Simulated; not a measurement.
# V_Bi (site 1) in SiBi2O5 (Cmc2_1), charge −2, part 2 of 3

Aim: the structure, spin and electronic states of V_Bi (site 1) in SiBi2O5 (Cmc2_1) with charge −2. The model is a cell of 64 host atoms with 1 Bi taken out.

Plane-wave PAW DFT, PBEsol; relaxation and single points of a defect supercell at fixed charge in a uniform background.

So far: Starting point; Relaxation, PBEsol.

### 3. Single point

Level of this step: plane-wave PAW DFT, PBEsol; single point of a charged defect supercell on the structure relaxed with PBEsol.

This run also reports how far each state near the gap is spread, and the spin density at the nuclei.

qm2_M1.point/input.yaml

```yaml
crystal:
  checkpoint: "../qm2_M1.relax.run"
  host: checkpoint
total_charge: -2
basis:
  ecutwfc: 420
  xc_grid: 2
hamiltonian:
  xc: pbesol
kpoints:
  mp_grid: { grid: [1, 1, 1], shift: [0.25, 0.25, 0.25] }
magnetization:
  spin_polarized: true
  initial_magnetization: 1
  spin_locking: { lock_magnetization: hard }
scf:
  occupations: { method: fermi_dirac, width: 0.01 }
  max_iter: 80
output:
  forces: true
  eigenvalues: true
  charged_corrections:
    epsilon: [4.57, 5.22, 5.26]
    static_epsilon: [17.71, 36.94, 38.67]
    defect_position: [0.377758, 0.52739, 0.669469]
  eigenstates: { localisation: true }
  populations: true
  efg: {}
checkpoint:
  read: "../qm2_M1.relax.run"
  write: "../qm2_M1.point.run"
  compress: false
  write_wavefunctions: false
  write_every: 100000
```

On the command line:

```console
$ dft run input.yaml --threads 4 --pin off --max-ram 6594MiB --backend cpu --events-out ev --progress --plain --runs-dir out
```

Numbers of over 12 decimals in the logs are rounded to 6 here.

Log:

```text
[...]
crystal.checkpoint: the structure is that of <dir>, a `relax` run, at its step 11: its result, under pbesol at a charge of -2 e; 63 atoms read, 0 with a starting moment; crystal.structure_sha256 for this input is
Bi: output.efg is read without spin–orbit coupling, which moves field gradients at and beside such atoms by some per cent and up to a factor of two; PAW files take it under magnetization.noncollinear and magnetization.spin_orbit
[...]
Crystal: 63 atoms, lattice volume = 885.907 Å³
Basis set: ecut = 420 eV, 17341 PW (Γ), exchange–correlation on 144×150×108 points (8 copies of the dense FFT grid, shifted against one another)
Bands: 313, of which v1, the nominal top of the filled ones, is band 250 counted from 1 (249 counted from 0)
Symmetry: 1 space group operations
[...]
k-points: 1
[...]
Stability of the state it starts from, as read at its close in the collinear treatment: not read negative (Ritz values of 1 − χ₀K, real part plus size of imaginary part, from 0.95 to 1.1, by its mixing steps under no symmetry); [...]
Starting moments: Σ|m| = 1 μB on 63 of 63 sites; this step starts from the density that it was given
[...]
iter 1 solved again at ethr=3.44e-12 eV; its pass at ethr=3.10e-3 eV (dr2=1.71e-8 eV) is discarded
[...]
SCF iter   2: F=-211032.040771 eV  HF=-211032.040771 eV  |F-HF|=1.18e-8  |Δ(HF+E_count)|=   4.57e-9  Δρ=3.97e-7 (↑3.97e-7 ↓3.97e-7)  dr2=6.47e-9  dr2_m=7.20e-11  M=1.000 μB ∫|m|=1.112 μB  ethr=3.42e-12  ⟨swp⟩=2.0  Hψ=1133  notcnv=0
SCF 1 converged in 2 iterations: F = -211032.040771 eV  dr2 = 6.47e-9
[...]
SCF converged after 2 iterations
Magnetization: 1.0000 μB (250.0000 up, 249.0000 down)
Absolute magnetization: 1.1078 μB (∫|ρ↑−ρ↓|, with the PAW one-centre terms)
[...]
Per-site moments (μB) at R_I (Å): [(3.266929964094487e-7, 0.664410), (1.1744921733459531e-7, 0.661473), (0.000323529, 0.898823), [... 60 left out ...]
Free energy (F): -211032.040771 eV
[...]
Internal energy: -211032.040770 eV  (E = F + TS)
E sigma→0 (E₀):  -211032.040770 eV
Entropy (-TS):   -0.000001 eV (-0.000 meV/atom)
Fermi energy:    7.924047 (↑ 9.491789, ↓ 7.898141) eV
[...]
--- Forces (eV/Å), atoms counted from 1 ---
  atom   1  Si    -0.01643546     0.00093578    -0.01020143
  atom   2  Si     0.00647085    -0.01740897    -0.00486889
  [... 2 atoms left out ...]
  atom   5  Bi     0.00125516    -0.01552778    -0.01042979
  [... 2 atoms left out ...]
  atom   8  O     -0.00242851     0.00571421    -0.00177796
  [... 1 atom left out ...]
  atom  10  O     -0.00215150    -0.00785567     0.00266356
  [... 5 atoms left out ...]
  atom  16  O      0.00428677     0.00723484     0.00190047
  [... 5 atoms left out ...]
  atom  22  O      0.00214758    -0.00005262    -0.00576830
  [... 1 atom left out ...]
  atom  24  O     -0.00033060     0.00486128    -0.00097242
  [... 3 atoms left out ...]
  atom  28  O     -0.00087479    -0.00975248    -0.00067131
  atom  29  O     -0.00822929    -0.00893338     0.00410256
  [... 6 atoms left out ...]
  atom  36  Bi     0.00142702     0.00252266    -0.00059095
  [... 21 atoms left out ...]
  atom  58  O     -0.00576753    -0.00728763     0.00281116
  [... 5 atoms left out ...]
  max |Σ_I F_I| component: 1.40e-5 eV/Å
--- PAW observables at the nuclei: V_zz in 10²¹ V/m², potentials from the cell's mean, atoms counted from 1 ---
  [... 8 lines on atoms farther from the defect left out ...]
  atom   5  Bi V_zz =   -53.716243   η = 0.3857   by run symmetry: allowed
            electrostatic potential = -17829.055307 V   contact ρ = 17884263.047261 e/Å³   contact ρ_s (e/Å³): all electrons +2.284908, valence +2.281582
  [... 4 lines on atoms farther from the defect left out ...]
  atom   8  O  V_zz =    -7.885494   η = 0.4212   by run symmetry: allowed
[...]
atom  10  O  V_zz =    -9.390024   η = 0.6154   by run symmetry: allowed
[...]
atom  16  O  V_zz =    -3.772698   η = 0.9788   by run symmetry: allowed
[...]
atom  22  O  V_zz =    -9.052059   η = 0.3356   by run symmetry: allowed
[...]
atom  24  O  V_zz =    -8.019938   η = 0.3627   by run symmetry: allowed
[...]
atom  28  O  V_zz =    +9.592100   η = 0.1394   by run symmetry: allowed
[...]
atom  29  O  V_zz =    +9.539266   η = 0.1608   by run symmetry: allowed
[...]
atom  36  Bi V_zz =   -40.637763   η = 0.1894   by run symmetry: allowed
[...]
atom  58  O  V_zz =    +5.868433   η = 0.4746   by run symmetry: allowed
[...]
F Makov-Payne    = n/a  (the rows are of the electrons' constant alone; dft place-levels tells what screens the charge)
[...]
--- Band table (eV) ---
[...]
--- Löwdin populations: 63 sites ---
  site symbol       q [e]    m [muB]
     0     Si      2.4249    -0.0003
     1     Si      2.4300    -0.0006
  [... 2 atoms left out ...]
     4     Bi     13.5878    -0.0000
  [... 2 atoms left out ...]
     7      O      6.7610     0.0518
  [... 1 atom left out ...]
     9      O      6.7290     0.2037
  [... 5 atoms left out ...]
    15      O      6.8342     0.0072
  [... 5 atoms left out ...]
    21      O      6.7424     0.1087
  [... 1 atom left out ...]
    23      O      6.7616     0.0096
  [... 3 atoms left out ...]
    27      O      6.7957     0.0140
    28      O      6.7998     0.0008
  [... 6 atoms left out ...]
    35     Bi     13.5687     0.0140
  [... 21 atoms left out ...]
    57      O      6.8397     0.0174
  [... 5 atoms left out ...]
  spilling = 0.007346 (of n_electrons = 499.000000)
```

Elapsed: 13 s, on 4 threads of AMD EPYC 9R45, shared host; peak memory 2.9 GiB; 47 s of CPU time.

From eigenstates.tsv, first k-point; energies on the run's zero. The participation number counts the atoms that a state is spread over, of 63; bands count from 0.

```csv
spin,band,energy (eV),occupation,participation,largest share on,share
down,243,7.568,1.00,30.0,O24,0.07
down,244,7.619,1.00,32.5,O40,0.06
down,245,7.651,1.00,29.0,O10,0.10
down,246,7.694,1.00,34.8,O57,0.06
down,247,7.734,1.00,16.9,O8,0.17
down,248,7.772,1.00,35.6,O10,0.05
down,249,8.024,0.00,12.7,O10,0.17
down,250,11.174,0.00,47.8,Bi4,0.04
down,251,11.938,0.00,36.1,Bi53,0.05
down,252,11.981,0.00,35.0,Bi52,0.07
down,253,12.095,0.00,44.0,Bi5,0.04
up,244,7.581,1.00,27.7,O10,0.09
up,245,7.605,1.00,35.8,O63,0.05
up,246,7.660,1.00,27.3,O8,0.09
up,247,7.676,1.00,36.8,O57,0.05
up,248,7.733,1.00,33.6,O7,0.06
up,249,7.824,1.00,29.6,Bi35,0.07
up,250,11.160,0.00,47.7,Bi4,0.04
up,251,11.925,0.00,36.6,Bi36,0.06
up,252,11.972,0.00,35.1,Bi52,0.07
up,253,12.079,0.00,44.1,Bi4,0.04
up,254,12.137,0.00,45.7,Bi36,0.04
```

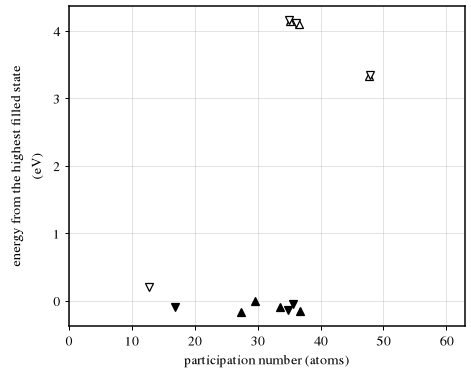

States next to the filling edge at the first k-point: energy against spread. Filled marks are occupied, open marks empty; triangles up and down are the spins.

Under PBEsol at one point at (¼, ¼, ¼), the highest filled state is spin up, spread over 30 of 63 atoms, and the lowest empty one, 0.20 eV above it, is spin down, spread over 13 of 63 atoms.

Löwdin populations of the atoms near the centre, and their excess over far atoms of the same element, which can also hold differences between inequivalent host sites (the log counts sites from 0):

```csv
atom,distance from the centre (Å),electrons,excess
O8,2.39,6.761,-0.061
O10,2.46,6.729,-0.093
O22,2.48,6.742,-0.080
O24,2.58,6.762,-0.061
O16,2.66,6.834,0.012
O58,2.78,6.840,0.018
O28,3.12,6.796,-0.026
O29,3.13,6.800,-0.022
```

The largest moments in the atoms' spheres: O10 0.18, O22 0.10, O62 0.07, O43 0.07, Bi35 0.06, O39 0.05 μB.

Isotropic hyperfine couplings from the contact spin densities (Fermi contact term with core polarisation, no dipolar part), the largest:

```csv
atom,isotope,distance from the centre (Å),contact spin density (e/Å³),A (MHz)
Bi35,209Bi,3.61,88.9,9631.9
Bi36,209Bi,3.35,10.4,1127.3
Bi4,209Bi,3.60,7.14,772.9
Bi52,209Bi,3.99,6.90,747.2
Bi50,209Bi,5.29,2.87,311.2
Bi5,209Bi,3.43,2.28,247.5
Bi37,209Bi,6.48,1.56,169.4
Bi20,209Bi,3.98,1.15,124.2
Bi51,209Bi,6.33,0.628,68.0
Bi19,209Bi,6.39,0.533,57.7
```

### 4. A twin run

The first relaxation is repeated from another random start, with a change in its input.

qm2_M1.try0/input.yaml

```yaml
crystal:
  lattice:
    - [0.0, 0.0, -10.65471661]
    - [0.0, 10.96114709, 0.0]
    - [7.58560187, -2.74028677, 0.0]
  atoms:
    - { symbol: Si, position: [0.09979306, 0.16058631, 0.0] }
    - { symbol: Si, position: [0.34979306, 0.33941369, 0.0] }
[... 5 atom lines left out ...]
    - { symbol: O, position: [0.24242839, 0.3793225, 0.49905123] }
[... 1 atom line left out ...]
    - { symbol: O, position: [0.49242839, 0.37020311, 0.49905123] }
[... 5 atom lines left out ...]
    - { symbol: O, position: [0.33770652, 0.36710423, 0.81619981] }
[... 1 atom line left out ...]
    - { symbol: Si, position: [0.34979306, 0.83941369, 0.0] }
[... 3 atom lines left out ...]
    - { symbol: O, position: [0.49242839, 0.6206775, 0.50094877] }
[... 1 atom line left out ...]
    - { symbol: O, position: [0.24242839, 0.62979689, 0.50094877] }
[... 1 atom line left out ...]
    - { symbol: O, position: [0.08770652, 0.54099567, 0.81619981] }
[... 1 atom line left out ...]
    - { symbol: O, position: [0.48575963, 0.76527088, 0.0] }
    - { symbol: O, position: [0.23575963, 0.73472912, 0.0] }
[... 1 atom line left out ...]
    - { symbol: O, position: [0.33770652, 0.86710423, 0.81619981] }
[... 16 atom lines left out ...]
    - { symbol: Si, position: [0.59979306, 0.66058631, 0.0] }
[... 9 atom lines left out ...]
    - { symbol: O, position: [0.58770652, 0.54099567, 0.81619981] }
[... 4 atom lines left out ...]
    - { symbol: O, position: [0.83770652, 0.86710423, 0.81619981] }
  host:
    repeats: [2, 2, 1]
    atoms:
      - { symbol: Si, position: [0.19958613, 0.32117263, 0.0] }
      - { symbol: Si, position: [0.69958613, 0.67882737, 0.0] }
      # ... 14 more atoms of the perfect host
total_charge: -2
basis:
  ecutwfc: 420
  xc_grid: 2
hamiltonian:
  xc: pbesol
kpoints:
  mp_grid: { grid: [1, 1, 1], shift: [0.25, 0.25, 0.25] }
magnetization:
  spin_polarized: true
  initial_magnetization: 1
  spin_locking: { lock_magnetization: hard }
scf:
  occupations: { method: fixed }
  max_iter: 80
output:
  forces: true
  charged_corrections:
    epsilon: [4.57, 5.22, 5.26]
    static_epsilon: [17.71, 36.94, 38.67]
    defect_position: [0.377758, 0.52739, 0.669469]
relax:
  f_tol: 0.03
  max_steps: 40
  random_displacement: { amplitude: 0.03, seed: 8999 }
  constraints:
    - { sites: [0, 2, 10, 12, 13, 14, 18, 22, 24, 26, 29, 31, 32, 33, 36, 37, 39, 41, 42, 43, 44, 45, 46, 48, 49, 50, 52, 53, 54, 56, 58, 59, 60, 61, 62], fix: xyz }
```

Log:

```text
[...]
Crystal: 63 atoms, lattice volume = 885.907 Å³
Basis set: ecut = 420 eV, 17341 PW (Γ), exchange–correlation on 144×150×108 points (8 copies of the dense FFT grid, shifted against one another)
Bands: 313, of which v1, the nominal top of the filled ones, is band 250 counted from 1 (249 counted from 0)
Symmetry: 1 space group operations
k-points: 1
[...]
Starting moments: Σ|m| = 1 μB on 63 of 63 sites
[...]
SCF iter   1: F=—  HF=-211037.708676 eV  |F-HF|=—  |Δ(HF+E_count)|=         —  Δρ=3.38e-2 (↑3.05e-2 ↓3.38e-2)  dr2=3.34e1  dr2_m=4.39e-1  M=1.000 μB ∫|m|=1.055 μB  β_m=0.30  ethr=3.10e-3  ⟨swp⟩=5.0  Hψ=1914  notcnv=0  defer=114
[...]
SCF iter  14: F=-211030.318104 eV  HF=-211030.318105 eV  |F-HF|=8.65e-7  |Δ(HF+E_count)|=   2.89e-6  Δρ=1.06e-5 (↑4.36e-6 ↓1.06e-5)  dr2=1.98e-6  dr2_m=1.44e-7  M=1.000 μB ∫|m|=1.137 μB  ethr=2.64e-9  ⟨swp⟩=3.0  Hψ=1368  notcnv=0
SCF 1 converged in 14 iterations: F = -211030.318104 eV  dr2 = 1.98e-6
[...]
relax step   1: F+E_penalty+E_count = -211030.31810371 eV  Δ(F+E_penalty+E_count) = +0.000e0 eV  max|allowed force component| = 2.776e0 eV/Å  Δτ_max = 0.0000 Å  (14 SCF iters, dr2 threshold 2.25e-5 eV, accepted)
[...]
relax step   2: F+E_penalty+E_count = -211031.58509246 eV  Δ(F+E_penalty+E_count) = -1.267e0 eV  max|allowed force component| = 1.286e0 eV/Å  Δτ_max = 0.1957 Å  (14 SCF iters, dr2 threshold 1.00e-4 eV, accepted)
[...]
atom  24  O      0.00548366     0.00174408     0.00736886
  [... 1 atom left out ...]
  atom  26  O      0.00632219     0.00319071     0.00113667
  [... 1 atom left out ...]
  atom  28  O     -0.00122003    -0.00130455    -0.00325827
  atom  29  O     -0.00136984    -0.00305436    -0.00560529
  [... 18 atoms left out ...]
  atom  48  Si    -0.00592100     0.00492473    -0.00486037
  [... 9 atoms left out ...]
  atom  58  O     -0.00721673     0.00361276     0.00167760
  [... 5 atoms left out ...]
  max |Σ_I F_I| component: 6.00e-6 eV/Å
[...]
E_corr1          = +0.246832  (monopole, in the medium of both constants, with the held ions' static answer)
[...]
--- Band table (eV) ---
[...]
--- Relaxed structure (7 steps of the walk, 6 accepted, 0 SCFs on fresh bases) ---
  F+E_penalty+E_count = -211031.80154269 eV   max|allowed force component| = 2.467e-2 eV/Å
  atoms:
    - { symbol: Si, position: [0.09979306, 0.16058631, 0.0] }
    - { symbol: Si, position: [0.349910, 0.337274, -0.005707] }
    [... 5 atoms left out ...]
    - { symbol: O, position: [0.243400, 0.368213, 0.478773] }
    [... 1 atom left out ...]
    - { symbol: O, position: [0.500299, 0.362555, 0.469514] }
    [... 5 atoms left out ...]
    - { symbol: O, position: [0.340921, 0.355526, 0.806088] }
    [... 5 atoms left out ...]
    - { symbol: O, position: [0.498918, 0.629501, 0.498567] }
    [... 1 atom left out ...]
    - { symbol: O, position: [0.239041, 0.634261, 0.494734] }
    [... 1 atom left out ...]
    - { symbol: O, position: [0.084469, 0.541015, 0.818149] }
    [... 1 atom left out ...]
    - { symbol: O, position: [0.486643, 0.762559, -0.001908] }
    - { symbol: O, position: [0.234018, 0.736624, 0.000739] }
    [... 18 atoms left out ...]
    - { symbol: Si, position: [0.600553, 0.657114, -0.003363] }
    [... 9 atoms left out ...]
    - { symbol: O, position: [0.604661, 0.537229, 0.816329] }
    [... 5 atoms left out ...]
[key lines of the parts left out:]
SCF converged after 10 iterations
Magnetization: 1.0000 μB (250.0000 up, 249.0000 down)
Free energy (F): -211031.801543 eV
Fermi energy:    7.816959 (↑ 7.802305, ↓ 7.816959) eV
```

The job ended after 68 s (4 threads; peak memory 2.9 GiB; 4.4 min of CPU time).

The run converged with other settings, drawn as a test and not checked for convergence; the results below rest on the first set.

What was changed: neighbours alone relax (within 4.5 A).

Its energy stands 0.239 eV above that of the sound run.

(Continued in part 3 of 3.)

[Logs are printed without paths, hosts, clocks, repeated set-up lines and the standing remarks that a program may print on its own settings, such as how far it seeks lower states.]

[Hosts, paths, dates, database ids (printed as entryN), source tags and the programs' standing remarks are cut or masked in the printed files.]

[A defect's name tells the site on which it was built; relaxed atoms can leave that site.]

[For some hosts the program warned that the k-mesh of the response run may be too coarse for force constants and the static dielectric constant; such warnings are not shown here.]
